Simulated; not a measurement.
# Dielectric function of HgS

HgS, trigonal, space group P3₂21 (No. 154); a = 4.139 Å and c = 9.409 Å. The response was computed with PBEsol, for independent particles, on a mesh of 9 × 9 × 3 k-points with the bands interpolated in between, with Gaussian lines of 0.17 eV full width.

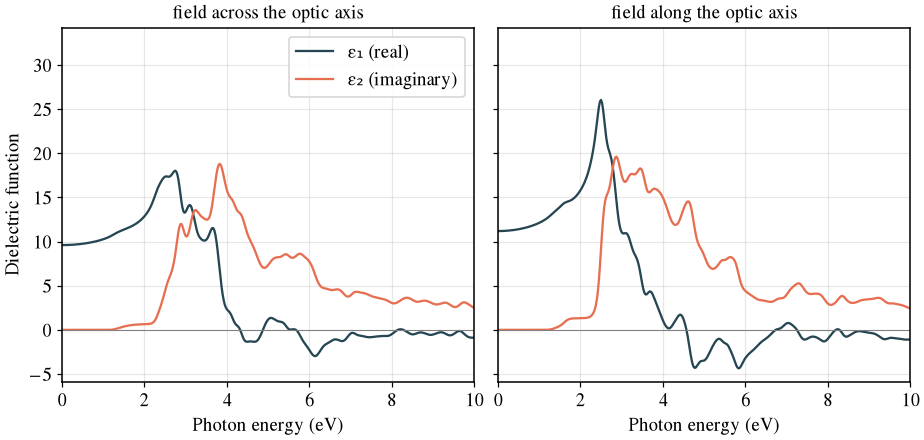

With the ions held still, the dielectric constant at zero frequency is 9.60 with the field across the optic axis; its root, 3.10, is the refractive index between the lattice vibrations and the gap. ε₂ is largest at 3.8 eV, where it reaches 18.8, with further clear peaks at 2.9 and 5.8 eV. ε₁ first turns negative at 4.3 eV. With the field along the optic axis, ε₁ starts from 11.19 (an index of 3.35). ε₂ is largest at 2.9 eV, where it reaches 19.6, with further clear peaks at 3.5, 4.6 and 5.6 eV. ε₁ first turns negative at 4.6 eV. The smallest vertical gap is 1.26 eV; what little ε₂ shows below it comes from the line width.

The attraction between electron and hole is left out; it would move strength to lower energies. Local fields are left out too. Two errors of the gap work against each other: PBEsol as a rule makes it too small, and leaving out spin–orbit coupling, which is sizeable for Hg, as a rule makes it too large.

Cost of the run (SCF, optical response and bands, PBEsol, HgS, 6 atoms, k-mesh 6×6×3, cutoff 420 eV, dense mesh 9×9×3): 2.1 min of wall time on 4 threads of Arm Neoverse V1, shared host.
